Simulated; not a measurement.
Run report: Ru, geometry relaxation (part 1 of 2)

- system: Ru (slab, 6 atoms in the cell)
- method: DFT LDA, scalar-relativistic, plane waves, PAW, PAW set soft_1, no spin polarisation

The structure derives from an entry of the Crystallography Open Database. The input holds or restrains some coordinates. Forces given for the steps count only the free coordinates. Figures and captions count atoms from 1; the log counts them from 0 in places.

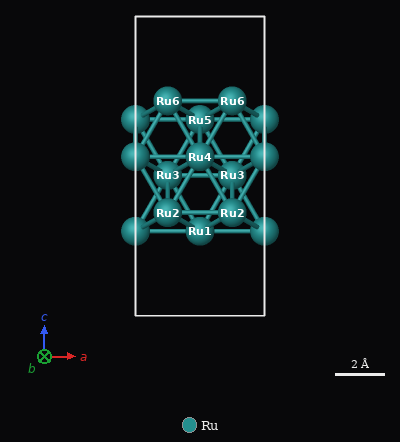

The input geometry (ball-and-stick view of the 2 × 1 repeat of the cell, with the vacuum cut short, along the b axis; atoms are numbered from 1 in the order of the input). An atom can appear more than once, as a periodic image. Near neighbours in the periodic cell (some may lie outside the picture): Ru has 8 Ru at 2.62 to 2.67 Å; Ru has 10 Ru at 2.62 to 2.67 Å; Ru has 12 Ru at 2.62 to 2.67 Å.

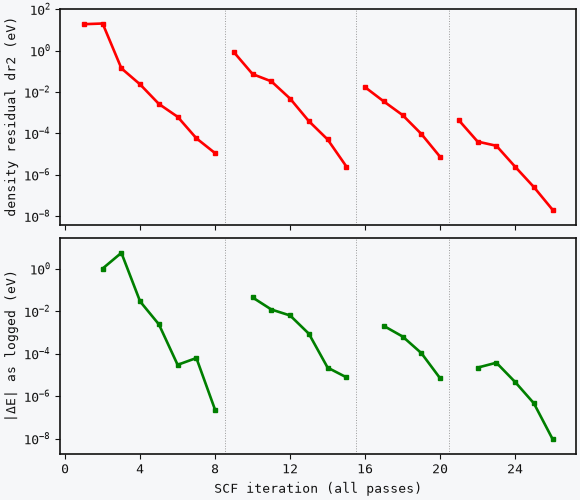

Convergence of the self-consistent field: density residual dr2 and size of the energy change against the SCF iteration. The dotted lines part the SCF passes of the relaxation: geometry steps, rejected trials and re-solves on a re-selected basis. The passes take 8, 7, 5 and 6 iterations.

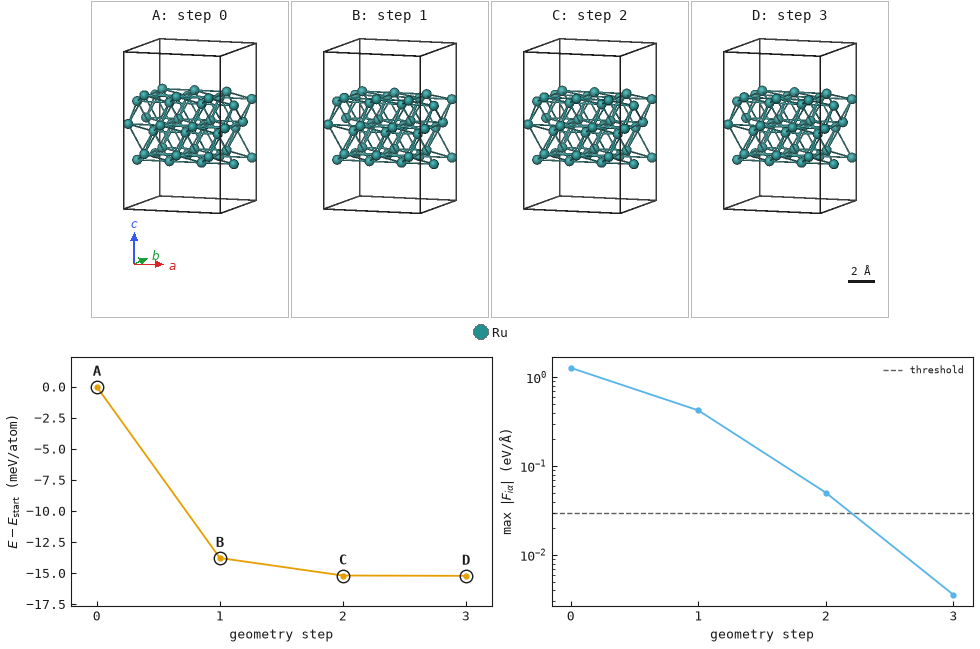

Frames of the restrained relaxation (ball-and-stick view of the 3 × 2 repeat of the cell, with the vacuum cut short, seen slightly off an axis) above the curves, on which the letters mark them (the first geometry is step 0 here and step 1 in the log).

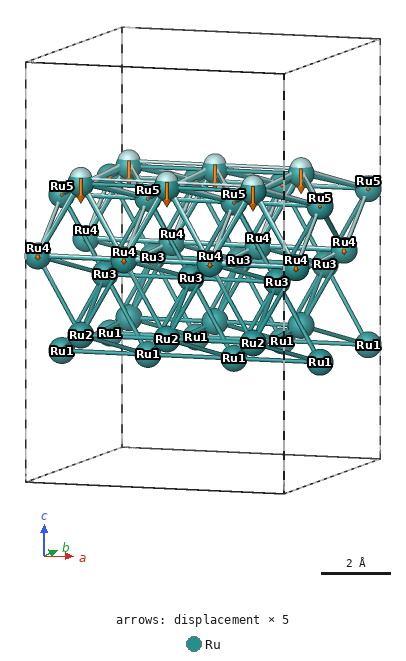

Start (faint) and end (solid) with the displacements as orange arrows, magnified 5 times (ball-and-stick view of the 3 × 2 repeat of the cell, with the vacuum cut short, seen slightly off an axis). Over 3 geometry steps the energy falls by 15.2 meV per atom. The largest force component goes from 1.3 to 0.0036 eV/Å. The largest move is that of Ru6, 0.15 Å. The lattice vectors keep their values. Among the contacts that change: Ru4–Ru6 2.674 → 2.576 Å, Ru5–Ru6 2.617 → 2.582 Å, Ru2–Ru4 2.674 → 2.641 Å, Ru3–Ru5 2.674 → 2.655 Å. (Atoms are counted from 1 in the order of the input.)

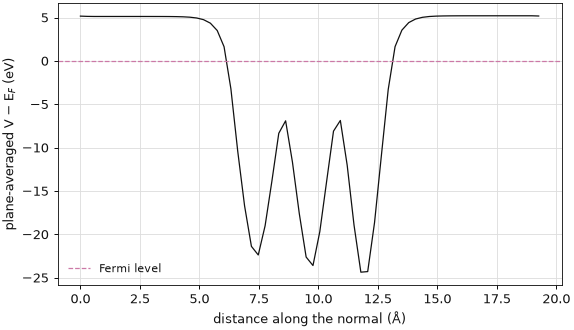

Plane average of the electrostatic potential energy of an electron across the cell, from the Fermi level. The vacuum level lies 5.20 eV above the Fermi level on the upper side and 5.13 eV on the lower.

These pictures come from the run below.

## Input file
```yaml
crystal:
  lattice:
    - [2.6740588497, 0.0, 0.0]
    - [0.0, 4.2267609849, 0.0]
    - [0.0, 0.0, 19.4035400885]
  atoms:
    - { symbol: Ru, position: [0.0, 0.75, 0.3607589114] }
    - { symbol: Ru, position: [0.5, 0.25, 0.4005420796] }
    - { symbol: Ru, position: [0.5, 0.75, 0.4801084159] }
    - { symbol: Ru, position: [0.0, 0.25, 0.5198915841] }
    - { symbol: Ru, position: [0.0, 0.75, 0.5994579204] }
    - { symbol: Ru, position: [0.5, 0.25, 0.6392410886] }
basis:
  ecutwfc: 420
kpoints:
  mp_grid: { grid: [11, 7, 1] }
hamiltonian:
  xc: lda
  pseudopotentials: { kind: paw, paw: { folder: soft_1 } }
scf:
  occupations: { method: gaussian, width: 0.1 }
output:
  forces: true
  eigenvalues: true
relax:
  adjacent_minimum: "off"
  f_tol: 0.03
  max_steps: 50
  constraints: [{ sites: [0, 1, 2] }]
efield:
  axis: 3
  dipole_correction: true
  ramp_width: 0.04
```

Run as:
```bash
dft run input.yaml --threads 4 --pin off --max-ram 12288MiB --backend cpu --events-out ev --progress --plain --runs-dir out
```

## The program's output
```
Warning: [file] the record states the generating functional pbe (its physics header spells it `PBE`), which answers neither for hamiltonian.xc's functional nor for the lda family's — results may be inconsistent (PPs are generated against a specific XC)
Engine: dft, aarch64-unknown-linux-gnu
Pseudopotentials: kind: paw
Pseudopotential: Ru, paw, valence charge 16, recommended cutoff 420 eV (normal), [file]
Functional definition: SPW92
  exchange = slater_x
  correlation = pw_c
Crystal: 6 atoms, lattice volume = 219.311 Å³
Basis set: ecut = 420 eV, 4335 PW (Γ)
Bands: 58, of which v1, the nominal top of the filled ones, is band 48 counted from 1 (47 counted from 0)
Symmetry: 4 space group operations
k-points: 24 of 77
Non-local potential: Ru, projectors of the file, l = 0: 3, l = 1: 2, l = 2: 2, l = 3: 1
PAW form: soft (Blöchl's): semilocal exchange-correlation on the pseudo side does not see the compensation charge
PAW frozen core: Ru, regenerated for the run's functional, and the local potential with it (the file was generated under x = pbe(κ = 0.804, μ = 0.2195149727645171), c = pbe(β = 0.06672455060314922))
PAW one-centre angular grid: Ru, 590 points (default); XC on 64 Gauss nodes
Initial density: superposition of atomic densities (neutral atoms: chi_scale 0, normalization atom)
Initial wavefunctions: pseudopotential atomic-orbital guess
Functional: x = slater, c = lda
SCF iter   1: F=—  HF=-34549.463568 eV  |F-HF|=—  |Δ(HF+E_count)|=         —  Δρ=7.51e-2  dr2=1.88e1  ethr=3.10e-3  p=0.000 e·Å  D=2.66e-13 V/Å  ΔV_dip=-0.00 eV  dr2_dipole=1.15e-8  V_vac-E_F(+/−)=6.08/6.08 eV  ⟨swp⟩=9.0  Hψ=6199  notcnv=0
efield: sawtooth ramp at fractional position 0.9800 (placed from the atoms, in the widest stretch of the axis that holds none; the zero of the levels goes with the place), width 0.0400; the density the first Hamiltonian is built on has a dipole p = 0.000 e·Å; the dipole correction subtracts the counter field D = 2.66e-13 V/Å, which shifts the + side's vacuum level by -0.00 eV against the − side's; the planar-averaged density in the ramp window peaks in size at 5.9e-7 e/Å³
preconditioner: auto → LDOS  [metal: Δε(μ)=0.029 eV  Ē_g=4.987 eV  σ=0.100 eV  W_gap=0.17  n_scr=42 (ndim 8)  ℏωp=17.4 eV  f_vac=0.554  D(μ)=6.97/eV (n_scr^D=42)  β→1.0]
SCF iter   2: F=—  HF=-34550.480928 eV  |F-HF|=—  |Δ(HF+E_count)|=    1.02e0  Δρ=8.11e-2  dr2=2.03e1  ethr=3.10e-3  p=0.000 e·Å  D=1.25e-4 V/Å  ΔV_dip=-0.00 eV  dr2_dipole=1.24e-3  V_vac-E_F(+/−)=5.10/5.10 eV  ⟨swp⟩=3.9  Hψ=3859  notcnv=0  defer=41
SCF iter   3: F=—  HF=-34544.863504 eV  |F-HF|=—  |Δ(HF+E_count)|=    5.62e0  Δρ=8.85e-3  dr2=1.39e-1  ethr=3.10e-3  p=-0.000 e·Å  D=-2.99e-4 V/Å  ΔV_dip=0.01 eV  dr2_dipole=1.18e-5  V_vac-E_F(+/−)=5.42/5.41 eV  ⟨swp⟩=3.0  Hψ=3650  notcnv=0  defer=45
SCF iter   4: F=—  HF=-34544.834790 eV  |F-HF|=—  |Δ(HF+E_count)|=   2.87e-2  Δρ=2.70e-3  dr2=2.31e-2  ethr=1.45e-4  p=-0.000 e·Å  D=-1.44e-4 V/Å  ΔV_dip=0.00 eV  dr2_dipole=1.13e-5  V_vac-E_F(+/−)=5.27/5.27 eV  ⟨swp⟩=3.3  Hψ=3655  notcnv=0  defer=45
SCF iter   5: F=—  HF=-34544.832384 eV  |F-HF|=—  |Δ(HF+E_count)|=   2.41e-3  Δρ=6.88e-4  dr2=2.64e-3  ethr=2.41e-5  p=-0.000 e·Å  D=-2.35e-4 V/Å  ΔV_dip=0.00 eV  dr2_dipole=8.73e-6  V_vac-E_F(+/−)=5.23/5.22 eV  ⟨swp⟩=2.0  Hψ=1978  notcnv=0  defer=45
SCF iter   6: F=—  HF=-34544.832413 eV  |F-HF|=—  |Δ(HF+E_count)|=   2.98e-5  Δρ=2.84e-4  dr2=6.29e-4  ethr=2.75e-6  p=-0.000 e·Å  D=-1.29e-5 V/Å  ΔV_dip=0.00 eV  dr2_dipole=1.10e-5  V_vac-E_F(+/−)=5.19/5.19 eV  ⟨swp⟩=2.6  Hψ=2255  notcnv=0  defer=45
SCF iter   7: F=—  HF=-34544.832351 eV  |F-HF|=—  |Δ(HF+E_count)|=   6.24e-5  Δρ=8.38e-5  dr2=5.77e-5  ethr=6.55e-7  p=-0.000 e·Å  D=-8.87e-5 V/Å  ΔV_dip=0.00 eV  dr2_dipole=3.48e-6  V_vac-E_F(+/−)=5.18/5.18 eV  ⟨swp⟩=2.5  Hψ=2153  notcnv=0  defer=45
SCF iter   8: F=-34544.832346 eV  HF=-34544.832351 eV  |F-HF|=5.34e-6  |Δ(HF+E_count)|=   2.23e-7  Δρ=4.85e-5  dr2=1.10e-5  ethr=2.34e-8  p=-0.000 e·Å  D=-1.60e-5 V/Å  ΔV_dip=0.00 eV  dr2_dipole=7.40e-8  V_vac-E_F(+/−)=5.17/5.17 eV  ⟨swp⟩=14.6  Hψ=6788  notcnv=0
SCF 1 converged in 8 iterations: F = -34544.832346 eV  dr2 = 1.10e-5
  greatest PAW one-centre occupation: 1.000 electrons in one spin orbital (limit 2), on the Ru atom at site 3 (counted from 0), in its partial waves of l = 0
relax step   1: F+E_penalty+E_count = -34544.83234575 eV  Δ(F+E_penalty+E_count) = +0.000e0 eV  max|allowed force component| = 1.280e0 eV/Å  Δτ_max = 0.0000 Å  (8 SCF iters, dr2 threshold 2.25e-5 eV, accepted)
Initial density: handed on by an earlier stage of this run
Initial wavefunctions: those handed on with the density
iter 1 solved again at ethr=8.50e-4 eV; its pass at ethr=3.10e-3 eV (dr2=8.16e-1 eV) is discarded
SCF iter   1: F=—  HF=-34544.978483 eV  |F-HF|=—  |Δ(HF+E_count)|=         —  Δρ=1.29e-2  dr2=8.36e-1  ethr=8.50e-4  p=-0.000 e·Å  D=-1.60e-5 V/Å  ΔV_dip=0.00 eV  dr2_dipole=1.04e-1  V_vac-E_F(+/−)=5.17/5.17 eV  ⟨swp⟩=1.6  Hψ=5363  notcnv=0  defer=34
efield: sawtooth ramp at fractional position 0.9800 (handed on by an earlier solve), width 0.0400; the density the first Hamiltonian is built on has a dipole p = -0.000 e·Å; the dipole correction subtracts the counter field D = -1.60e-5 V/Å, which shifts the + side's vacuum level by +0.00 eV against the − side's; the planar-averaged density in the ramp window peaks in size at 2.0e-6 e/Å³
preconditioner: auto → LDOS  [metal: Δε(μ)=0.020 eV  Ē_g=4.653 eV  σ=0.100 eV  W_gap=0.11  n_scr=42 (ndim 8)  ℏωp=17.4 eV  f_vac=0.566  D(μ)=9.70/eV (n_scr^D=76)  β→1.0]
SCF iter   2: F=—  HF=-34544.934223 eV  |F-HF|=—  |Δ(HF+E_count)|=   4.43e-2  Δρ=5.29e-3  dr2=7.27e-2  ethr=8.50e-4  p=-0.007 e·Å  D=-6.06e-3 V/Å  ΔV_dip=0.12 eV  dr2_dipole=4.98e-3  V_vac-E_F(+/−)=5.25/5.13 eV  ⟨swp⟩=2.2  Hψ=2064  notcnv=0  defer=34
SCF iter   3: F=—  HF=-34544.922176 eV  |F-HF|=—  |Δ(HF+E_count)|=   1.20e-2  Δρ=3.27e-3  dr2=3.25e-2  ethr=7.57e-5  p=-0.004 e·Å  D=-3.40e-3 V/Å  ΔV_dip=0.07 eV  dr2_dipole=7.92e-5  V_vac-E_F(+/−)=5.19/5.12 eV  ⟨swp⟩=2.9  Hψ=2938  notcnv=0  defer=38
SCF iter   4: F=—  HF=-34544.915896 eV  |F-HF|=—  |Δ(HF+E_count)|=   6.28e-3  Δρ=1.35e-3  dr2=4.75e-3  ethr=3.38e-5  p=-0.005 e·Å  D=-4.01e-3 V/Å  ΔV_dip=0.08 eV  dr2_dipole=2.26e-5  V_vac-E_F(+/−)=5.20/5.12 eV  ⟨swp⟩=2.2  Hψ=2016  notcnv=0  defer=39
SCF iter   5: F=—  HF=-34544.915028 eV  |F-HF|=—  |Δ(HF+E_count)|=   8.68e-4  Δρ=2.93e-4  dr2=3.88e-4  ethr=4.94e-6  p=-0.006 e·Å  D=-4.79e-3 V/Å  ΔV_dip=0.09 eV  dr2_dipole=1.17e-5  V_vac-E_F(+/−)=5.21/5.12 eV  ⟨swp⟩=2.1  Hψ=2158  notcnv=0  defer=39
SCF iter   6: F=—  HF=-34544.915006 eV  |F-HF|=—  |Δ(HF+E_count)|=   2.20e-5  Δρ=1.16e-4  dr2=5.06e-5  ethr=1.04e-7  p=-0.006 e·Å  D=-5.01e-3 V/Å  ΔV_dip=0.10 eV  dr2_dipole=9.33e-9  V_vac-E_F(+/−)=5.21/5.12 eV  ⟨swp⟩=11.6  Hψ=7631  notcnv=0
SCF iter   7: F=-34544.915013 eV  HF=-34544.915014 eV  |F-HF|=1.20e-6  |Δ(HF+E_count)|=   7.71e-6  Δρ=2.27e-5  dr2=2.50e-6  ethr=5.28e-8  p=-0.006 e·Å  D=-5.22e-3 V/Å  ΔV_dip=0.10 eV  dr2_dipole=1.91e-9  V_vac-E_F(+/−)=5.22/5.11 eV  ⟨swp⟩=6.2  Hψ=5118  notcnv=0
SCF 2 converged in 7 iterations: F = -34544.915013 eV  dr2 = 2.50e-6
relax step   2: F+E_penalty+E_count = -34544.91501288 eV  Δ(F+E_penalty+E_count) = -8.267e-2 eV  max|allowed force component| = 4.253e-1 eV/Å  Δτ_max = 0.1966 Å  (7 SCF iters, dr2 threshold 1.00e-4 eV, accepted)
```
